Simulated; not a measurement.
# Screening in NaNbO3 (R-3)

Aim: the electronic dielectric constant of NaNbO3 (R-3) by perturbation theory, a sum over states and the RPA step of G0W0.

Method: linear response on LDA, plane waves, PAW.

## 1. Set-up

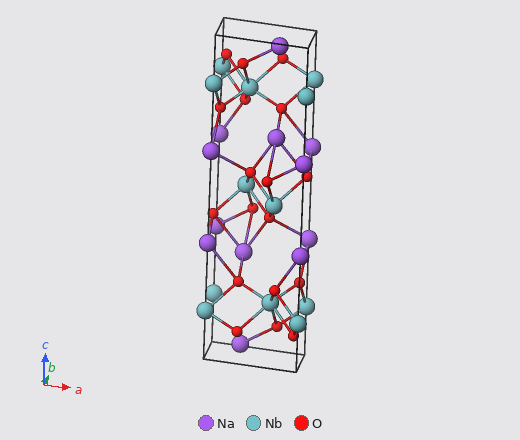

The cell as given, slightly off an axis (sodium purple, niobium teal, oxygen red). This picture shows the conventional cell, with its axes. Bonds to atoms that aren't drawn are left out. Some periodic images of atoms are drawn too.

Coordinates:

```cif
data_structure
_symmetry_space_group_name_H-M 'R-3:H'
_symmetry_Int_Tables_number 148
_cell_length_a 5.3350
_cell_length_b 5.3350
_cell_length_c 15.6110
_cell_angle_alpha 90.000
_cell_angle_beta 90.000
_cell_angle_gamma 120.000
_cell_volume 384.80
loop_
_atom_site_label
_atom_site_type_symbol
_atom_site_symmetry_multiplicity
_atom_site_Wyckoff_symbol
_atom_site_fract_x
_atom_site_fract_y
_atom_site_fract_z
_atom_site_occupancy
Na1 Na 6 c 0.33333 0.66667 0.30842 1
Nb1 Nb 6 c 0.66667 0.33333 0.18376 1
O1 O 18 f 0.93349 0.27842 0.09520 1
```

Geometry: measured cell, ions relaxed with LDA. The runs that relaxed it are not among those shown. The default PAW set here is soft_2. Its files were made with PBE.

## 2. Response to a homogeneous field

The response to a uniform field gives ε∞, a yardstick for the screening that GW builds on its mesh.

This step: dielectric response by perturbation theory, LDA, plane waves, PAW.

The input, input.yaml:

```yaml
crystal:
  lattice:
    - [2.6675, 1.5400818431, 5.2036666667]
    - [-2.6675, 1.5400818431, 5.2036666667]
    - [0.0, -3.0801636861, 5.2036666667]
  atoms:
    - { symbol: Na, position: [0.3582440726, 0.3582440726, 0.3582440726] }
    - { symbol: Na, position: [0.6417559274, 0.6417559274, 0.6417559274] }
    - { symbol: Nb, position: [0.149572231, 0.149572231, 0.149572231] }
    - { symbol: Nb, position: [0.850427769, 0.850427769, 0.850427769] }
    - { symbol: O, position: [0.5598637174, 0.9713129731, 0.1832226027] }
    - { symbol: O, position: [0.1832226027, 0.5598637174, 0.9713129731] }
    - { symbol: O, position: [0.9713129731, 0.1832226027, 0.5598637174] }
    - { symbol: O, position: [0.4401362826, 0.0286870269, 0.8167773973] }
    - { symbol: O, position: [0.8167773973, 0.4401362826, 0.0286870269] }
    - { symbol: O, position: [0.0286870269, 0.8167773973, 0.4401362826] }
kpoints:
  mp_grid: { grid: [6, 6, 6] }
hamiltonian:
  xc: lda
scf:
  occupations: { method: fixed }
dielectric: {}
```

On the command line:

```sh
> dft run input.yaml --threads 3 --pin off --max-ram 92160MiB --backend cuda --events-out ev --progress --plain --runs-dir out --devices 1 --max-vram 13GiB
```

Numbers of over 12 decimals in the logs are rounded to 6 here.

Log:

```text
GPUs: using 1 of 1 available (devices: 1).
Engine: dft, x86_64-unknown-linux-gnu
Pseudopotentials: kind: paw
Pseudopotential: Na, paw, valence charge 9, recommended cutoff 420 eV (normal), Na.paw
Pseudopotential: Nb, paw, valence charge 13, recommended cutoff 420 eV (normal), Nb.paw
Pseudopotential: O, paw, valence charge 6, recommended cutoff 420 eV (normal), O.paw
Functional definition: SPW92
  exchange = slater_x
  correlation = pw_c
device memory: the entry about to start is reckoned to put 3.9 GiB on a device that reports 51.8 GiB free (of which the cap on the GPU budget leaves the run 13.0 GiB)
GPU FFT provider: cuFFT
GPU libraries: cuBLAS 13.8.2, cuFFT 12.4.0, cuSOLVER 12.3.4
Crystal: 10 atoms, lattice volume = 128.265 Å³
Basis set: ecut = 420 eV, 2489 PW (Γ), exchange–correlation on 90×90×90 points (8 copies of the dense FFT grid, shifted against one another)
Bands: 50, of which v1, the nominal top of the filled ones, is band 40 counted from 1 (39 counted from 0)
Symmetry: 6 space group operations
k-points: 112 of 216 (irreducible under 1 space group operation, time reversal used)
Non-local potential: Na, projectors of the file, l = 0: 3, l = 1: 2, l = 2: 1
Non-local potential: Nb, projectors of the file, l = 0: 3, l = 1: 2, l = 2: 2, l = 3: 1
Non-local potential: O, projectors of the file, l = 0: 2, l = 1: 2, l = 2: 1
PAW form: soft (Blöchl's): semilocal exchange-correlation on the pseudo side does not see the compensation charge
PAW frozen core: Na, regenerated for the run's functional, and the local potential with it (the file was generated under x = pbe(κ = 0.804, μ = 0.219515), c = pbe(β = 0.066725))
PAW frozen core: Nb, regenerated for the run's functional, and the local potential with it (the file was generated under x = pbe(κ = 0.804, μ = 0.219515), c = pbe(β = 0.066725))
PAW frozen core: O, regenerated for the run's functional, and the local potential with it (the file was generated under x = pbe(κ = 0.804, μ = 0.219515), c = pbe(β = 0.066725))
PAW one-centre angular grid: Na, 110 points (default); XC on 64 Gauss nodes
PAW one-centre angular grid: Nb, 590 points (default); XC on 64 Gauss nodes
PAW one-centre angular grid: O, 110 points (default); XC on 64 Gauss nodes
Initial density: superposition of atomic densities (neutral atoms: chi_scale 0, normalization atom), corrected by the library's trained network
Initial wavefunctions: pseudopotential atomic-orbital guess
GPU buffer pool allocated for 91125 grid points (all kernels)
GPU transforms: local potential and band sums: pruned to the plane-wave sphere, on 45×45×45
Functional: x = slater, c = lda
SCF iter   1: F=—  HF=-15160.517049 eV  |F-HF|=—  |Δ(HF+E_count)|=         —  Δρ=1.88e-2  dr2=4.06e-1  ethr=1.77e-3  ⟨swp⟩=5.0  Hψ=18817  notcnv=0  defer=860
preconditioner: auto → Resta (q_TF=auto, 2.522 Å⁻¹)  ε∞=4.2  [insulator: Δε(μ)=3.903 eV  Ē_g=14.259 eV  n_scr=34 (ndim 8)  ℏωp=25.4 eV  f_vac=0.115  ε∞_Penn≈4.2]
SCF iter   2: F=—  HF=-15160.433138 eV  |F-HF|=—  |Δ(HF+E_count)|=   8.39e-2  Δρ=7.57e-3  dr2=6.70e-2  ethr=5.08e-4  ⟨swp⟩=2.0  Hψ=8797  notcnv=0  defer=831
SCF iter   3: F=—  HF=-15160.419810 eV  |F-HF|=—  |Δ(HF+E_count)|=   1.33e-2  Δρ=2.72e-3  dr2=8.51e-3  ethr=8.38e-5  ⟨swp⟩=2.0  Hψ=7487  notcnv=0  defer=896
SCF iter   4: F=—  HF=-15160.417409 eV  |F-HF|=—  |Δ(HF+E_count)|=   2.40e-3  Δρ=5.50e-4  dr2=3.74e-4  ethr=1.06e-5  ⟨swp⟩=2.0  Hψ=7403  notcnv=0  defer=896
SCF iter   5: F=—  HF=-15160.417256 eV  |F-HF|=—  |Δ(HF+E_count)|=   1.53e-4  Δρ=1.19e-4  dr2=2.41e-5  ethr=4.67e-7  ⟨swp⟩=2.7  Hψ=7550  notcnv=0  defer=460
SCF iter   6: F=—  HF=-15160.417237 eV  |F-HF|=—  |Δ(HF+E_count)|=   1.86e-5  Δρ=3.58e-5  dr2=1.56e-6  ethr=3.01e-8  ⟨swp⟩=2.0  Hψ=7176  notcnv=0  defer=437
SCF iter   7: F=—  HF=-15160.417384 eV  |F-HF|=—  |Δ(HF+E_count)|=   1.47e-4  Δρ=5.10e-6  dr2=3.12e-8  ethr=1.95e-9  ⟨swp⟩=2.0  Hψ=7035  notcnv=0  defer=437
SCF iter   8: F=—  HF=-15160.417384 eV  |F-HF|=—  |Δ(HF+E_count)|=   8.59e-9  Δρ=1.39e-6  dr2=1.43e-9  ethr=3.89e-11  ⟨swp⟩=2.0  Hψ=9195  notcnv=0  defer=437
SCF iter   9: F=-15160.417384 eV  HF=-15160.417384 eV  |F-HF|=9.09e-12  |Δ(HF+E_count)|=  2.06e-10  Δρ=2.28e-7  dr2=8.97e-11  ethr=1.00e-12  ⟨swp⟩=9.9  Hψ=20423  notcnv=0
SCF 1 converged in 9 iterations: F = -15160.417384 eV  dr2 = 8.97e-11
  greatest PAW one-centre occupation: 0.999 electrons in one spin orbital (limit 2), on the Na atom at site 1 (counted from 0), in its partial waves of l = 0
the response reads at least the filled bands of the reference SCF and the lowest empty band at each k-point, and that SCF's band table does not vouch for those bands. The notice of the band table in this run's record says why
device memory: the entry about to start is reckoned to put 1.0 GiB on a device that reports 53.3 GiB free (of which the cap on the GPU budget leaves the run 12.8 GiB)
NSCF: frozen V_eff on 1 k-points
device memory: the entry about to start is reckoned to put 1.0 GiB on a device that reports 53.3 GiB free (of which the cap on the GPU budget leaves the run 12.8 GiB)
NSCF: frozen V_eff on 1 k-points
device memory: the entry about to start is reckoned to put 1.0 GiB on a device that reports 53.3 GiB free (of which the cap on the GPU budget leaves the run 12.8 GiB)
NSCF: frozen V_eff on 1 k-points
device memory: the entry about to start is reckoned to put 1.0 GiB on a device that reports 53.2 GiB free (of which the cap on the GPU budget leaves the run 12.8 GiB)
NSCF: frozen V_eff on 1 k-points
device memory: the entry about to start is reckoned to put 1.0 GiB on a device that reports 53.2 GiB free (of which the cap on the GPU budget leaves the run 12.8 GiB)
NSCF: frozen V_eff on 1 k-points
device memory: the entry about to start is reckoned to put 1.0 GiB on a device that reports 53.0 GiB free (of which the cap on the GPU budget leaves the run 12.8 GiB)
NSCF: frozen V_eff on 1 k-points
device memory: the entry about to start is reckoned to put 0.1 GiB (of the 0.3 GiB reckoned in all, the device holds 0.2 GiB already) on a device that reports 52.9 GiB free (of which the cap on the GPU budget leaves the run 12.8 GiB)
device memory: the entry about to start is reckoned to put 3.2 GiB (of the 3.4 GiB reckoned in all, the device holds 0.2 GiB already) on a device that reports 52.8 GiB free (of which the cap on the GPU budget leaves the run 12.8 GiB)
DFPT response loops at Γ: preconditioner auto → none (the input reference at scf.mixing.eps_inf says where Resta's filter doesn't serve); β = 0.50; Broyden in place of MSR1
SCF converged after 9 iterations
Free energy (F): -15160.417384 eV
Harris-Foulkes:  -15160.417384 eV  (|F-HF|=9.09e-12)
Internal energy: -15160.417384 eV  (E = F + TS)
E sigma→0 (E₀):  -15160.417384 eV
Fermi energy:    5.531762 eV
--- Per-component energies (eV) ---
  E_band       = -816.335907
  E_kinetic    = 2077.834460
  E_local      = -6810.773948  (includes V_loc(G=0)·N_el)
  E_nonlocal   = 770.926661
  E_hartree    = 2374.898278
  E_xc         = -861.251809
  E_vxc        = -1085.266937  (∫ρ·V_xc dr)
  E_paw        = -7298.685409  (= ΣΔE_a)
  E_vpaw       = -518.867493  (= ΣTr[D̂ρ^β])
  E_aug_tail   = 0.014990  (compensation charges beyond the density's cutoff)
  E_ewald      = -5415.095306
  E_core_change = 1.714698  (= ΣΔE_core)
  E_smearing   = -0.000000  (= −TS)
  E_closure    = -0.000000  (closes the sum)
  Σ components = -15160.417384   (vs F -15160.417384, Δ=0.00e0)
--- Band table (eV; the first three rows and the last of 112) ---
  k-point 0: bands = [... 36 lower, 5.1226, 5.3739, 5.3739, 5.4291, 10.1655, 10.1669, 10.5515, 10.5515, ... 6 higher]
  k-point 1: bands = [... 36 lower, 5.1169, 5.2635, 5.3854, 5.4774, 10.0111, 10.1127, 10.3892, 10.5003, ... 6 higher]
  k-point 2: bands = [... 36 lower, 5.1053, 5.2453, 5.3804, 5.4761, 9.8112, 9.9581, 10.2755, 10.4715, ... 6 higher]
  k-point 111: bands = [... 36 lower, 5.1397, 5.4090, 5.4153, 5.4153, 9.9622, 10.4434, 10.5494, 10.5494, ... 6 higher]
--- Dielectric response (ions clamped): 2 representative field directions + reference, on 112 of 216 k-points (Σ response iterations 19) ---
  k mesh reduced under 1 symmetry operation, with k and −k counted as one. Each operation leaves every solved perturbation unchanged. A smaller set is not considered because the run solves the response to a homogeneous field
  ε∞ (high-frequency dielectric tensor):
        4.541106    -0.000000     0.000000
        0.000000     4.541106    -0.000000
       -0.000000    -0.000000     2.941053
  Born effective charges Z* (e; rows j = field, columns β = displacement):
    site 0:
         1.13050   -0.00274    0.00000
         0.00274    1.13050    0.00000
        -0.00000    0.00000    1.42722
    site 1:
         1.13050   -0.00274    0.00000
         0.00274    1.13050    0.00000
        -0.00000    0.00000    1.42722
    site 2:
         6.66091   -0.15459    0.00000
         0.15459    6.66091   -0.00000
        -0.00000   -0.00000    2.71744
    site 3:
         6.66091   -0.15459    0.00000
         0.15459    6.66091   -0.00000
        -0.00000   -0.00000    2.71744
    site 4:
        -3.07877   -1.29897   -0.12300
        -1.40386   -2.11549    0.30870
        -0.07025    0.33566   -1.38155
    site 5:
        -3.52667    1.14526   -0.20584
         1.04038   -1.66760   -0.26087
        -0.25557   -0.22867   -1.38155
    site 6:
        -1.18595    0.31104    0.32884
         0.20615   -4.00831   -0.04783
         0.32582   -0.10700   -1.38155
    site 7:
        -3.07877   -1.29897   -0.12300
        -1.40386   -2.11549    0.30870
        -0.07025    0.33566   -1.38155
    site 8:
        -3.52667    1.14526   -0.20584
         1.04038   -1.66760   -0.26087
        -0.25557   -0.22867   -1.38155
    site 9:
        -1.18595    0.31104    0.32884
         0.20615   -4.00831   -0.04783
         0.32582   -0.10700   -1.38155
  Z* charge neutrality: 1.339e-5 e pre-enforcement
  k-mesh period / interband length: 32.0 Å / 1.22 Å = 26.17 at k = (-0.5000, 0.0000, -0.5000), direct gap 4.129 eV — 14 or more, which is no proof of convergence
```

The job ended after 44 s (1 × NVIDIA H100 80GB HBM3 (shared by 6 runs) with 3 threads of AMD EPYC 7R13 (Zen 3), shared host; peak memory 2.8 GiB).

One over ε∞ averages 0.26, near the quarter of exact exchange in PBE0.

High-frequency dielectric tensor:

```
4.54 0.00 0.00
0.00 4.54 0.00
0.00 0.00 2.94
```

Born effective charge (e), principal values of the symmetric part by kind of site:

| atom | atoms with these values | low | middle | high | mean |
| --- | --- | --- | --- | --- | --- |
| Na1 | 2 | 1.13 | 1.13 | 1.43 | 1.23 |
| Nb3 | 2 | 2.72 | 6.66 | 6.66 | 5.35 |
| O5 | 6 | -4.04 | -1.61 | -0.93 | -2.19 |

In full for Nb3:

```
 6.66 -0.15  0.00
 0.15  6.66  0.00
 0.00  0.00  2.72
```

## 3. Independent-particle spectrum

The independent-particle spectrum shows where the oscillator strength lies, before excitons and local fields.

This step: independent-particle optics on LDA, plane waves, PAW.

input.yaml, as its differences from that of step 2:

```diff
@@ -22,2 +22,4 @@
   occupations: { method: fixed }
-dielectric: {}
+  n_extra_bands: 87
+output:
+  optics: { e_range: [0, 25], de: 0.1, sigma: 0.2 }
```

Log:

```text
[...]
GPUs: using 1 of 1 available (devices: 1).
[...]
GPU FFT provider: cuFFT
GPU libraries: cuBLAS 13.8.2, cuFFT 12.4.0, cuSOLVER 12.3.4
Crystal: 10 atoms, lattice volume = 128.265 Å³
Basis set: ecut = 420 eV, 2489 PW (Γ)
Bands: 127, of which v1, the nominal top of the filled ones, is band 40 counted from 1 (39 counted from 0)
Symmetry: 6 space group operations
[...]
k-points: 40 of 216
[...]
GPU buffer pool allocated for 91125 grid points (all kernels)
[...]
SCF iter   1: F=—  HF=-15160.517643 eV  |F-HF|=—  |Δ(HF+E_count)|=         —  Δρ=1.88e-2  dr2=4.06e-1  ethr=1.77e-3  ⟨swp⟩=4.0  Hψ=17855  notcnv=0  defer=3246
[...]
SCF iter   9: F=-15160.417384 eV  HF=-15160.417384 eV  |F-HF|=1.82e-12  |Δ(HF+E_count)|=  1.60e-10  Δρ=1.04e-7  dr2=9.81e-12  ethr=1.00e-12  ⟨swp⟩=11.7  Hψ=37441  notcnv=0
SCF 1 converged in 9 iterations: F = -15160.417384 eV  dr2 = 9.81e-12
[...]
Optics k sum: 0 of 40 k-points
Optics k sum: 2 of 40 k-points
[...]
Optics k sum: 40 of 40 k-points
[...]
SCF converged after 9 iterations
Free energy (F): -15160.417384 eV
[...]
Internal energy: -15160.417384 eV  (E = F + TS)
E sigma→0 (E₀):  -15160.417384 eV
Fermi energy:    5.531763 eV
[...]
--- Band table (eV; the first three rows and the last of 40) ---
  k-point 0: bands = [... 36 lower, 5.1226, 5.3739, 5.3739, 5.4291, 10.1655, 10.1669, 10.5516, 10.5516, ... 83 higher]
  k-point 1: bands = [... 36 lower, 5.1169, 5.2635, 5.3854, 5.4774, 10.0111, 10.1127, 10.3892, 10.5003, ... 83 higher]
  k-point 2: bands = [... 36 lower, 5.1053, 5.2453, 5.3804, 5.4761, 9.8112, 9.9581, 10.2755, 10.4715, ... 83 higher]
  k-point 39: bands = [... 36 lower, 5.1397, 5.4091, 5.4153, 5.4153, 9.9622, 10.4434, 10.5494, 10.5494, ... 83 higher]
```

Run time: 57 s. Hardware: 1 × NVIDIA H100 80GB HBM3 (shared by 6 runs) with 3 threads; peak memory 2.4 GiB; 62 s of CPU time.

Numbers from this step:

```
ε∞ without local fields (xx, yy, zz)                                   : 5.029, 5.029, 3.990
electrons in the f-sum (xx, yy, zz)                                    : 50.60, 50.60, 50.68
bands in the explicit sum (the static value is completed to all bands) : 127
```

The sum gives ε∞ = 5.03 and 3.99 without local fields.

The ε₂ has structure finer than the step of the table below, so its rows give means over 1 eV, whole bins alone (the curve runs from 0 to 25 eV). Peaks (eV: height): xx=yy 4.7: 9.72, 8.8: 6.72; zz 5.4: 5.00, 9.1: 6.57.

Independent particles, no local fields, Gaussian width 0.2 eV. Table of ε₂ by photon energy; means over each step:

| photon energy (eV) | xx=yy | zz |
| --- | --- | --- |
| 3 | 0 | 0 |
| 4 | 1.15 | 0.206 |
| 5 | 8.37 | 3.23 |
| 6 | 5.76 | 3.19 |
| 7 | 3.26 | 3.23 |
| 8 | 5.25 | 4.14 |
| 9 | 5.65 | 5.70 |
| 10 | 2.65 | 3.97 |
| 11 | 2.11 | 2.47 |
| 12 | 1.67 | 1.40 |
| 13 | 1.32 | 1.18 |
| 14 | 1.18 | 1.19 |
| 15 | 1.08 | 1.33 |
| 16 | 1.14 | 1.27 |
| 17 | 1.05 | 1.15 |
| 18 | 0.765 | 0.743 |
| 19 | 0.858 | 1.07 |
| 20 | 1.29 | 1.13 |
| 21 | 0.813 | 0.823 |
| 22 | 0.740 | 0.912 |
| 23 | 0.735 | 1.00 |
| 24 | 0.690 | 0.772 |

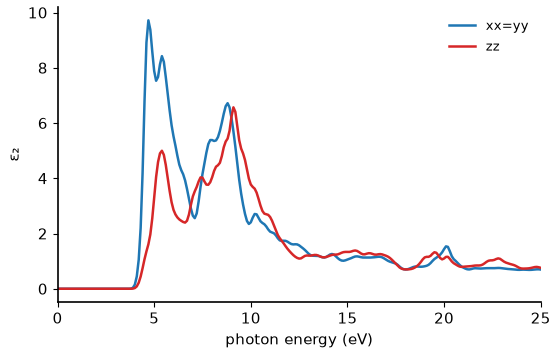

ε₂ against photon energy.

The loss function has structure finer than the step of the table below, so its rows give means over 2 eV, whole bins alone (the curve runs from 0 to 25 eV). Peaks (eV: height): xx=yy 14.6: 0.845, 17.7: 0.975, 21.0: 1.09; zz 12.4: 0.882, 17.6: 0.931, 20.6: 0.836, 23.8: 0.915.

Independent particles, no local fields, Gaussian width 0.2 eV. Loss function against photon energy; means over each step:

| photon energy (eV) | xx=yy | zz |
| --- | --- | --- |
| 2 | 0 | 0 |
| 4 | 0.0192 | 0.0112 |
| 6 | 0.169 | 0.118 |
| 8 | 0.150 | 0.133 |
| 10 | 0.327 | 0.255 |
| 12 | 0.601 | 0.654 |
| 14 | 0.791 | 0.616 |
| 16 | 0.719 | 0.620 |
| 18 | 0.786 | 0.680 |
| 20 | 0.684 | 0.676 |
| 22 | 0.877 | 0.644 |
| 24 | 0.835 | 0.838 |

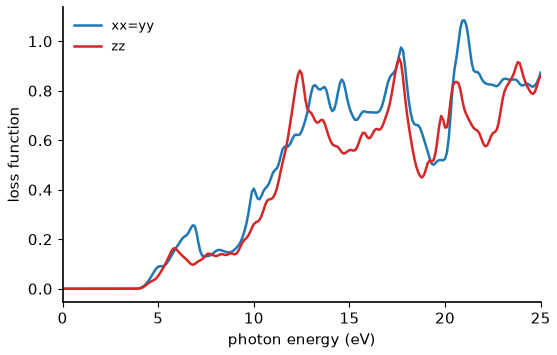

Loss function, plotted against photon energy.

[end of part 1 of 2]

[Paths, hosts, dates, memory and timing lines, banners, echoed tables and standing remarks are left out of the program output.]

[Logs are printed without paths, hosts, clocks, repeated set-up lines and the standing remarks that a program may print on its own settings, such as how far it seeks lower states.]

[Runs of the session that timed out or met a known fault of the program may be left out.]

[Cells called generated may have been cut or substituted from an entry of the Crystallography Open Database or the Materials Project.]

[Hosts, paths, dates, database ids (printed as entryN), source tags and the programs' standing remarks are cut or masked in the printed files.]
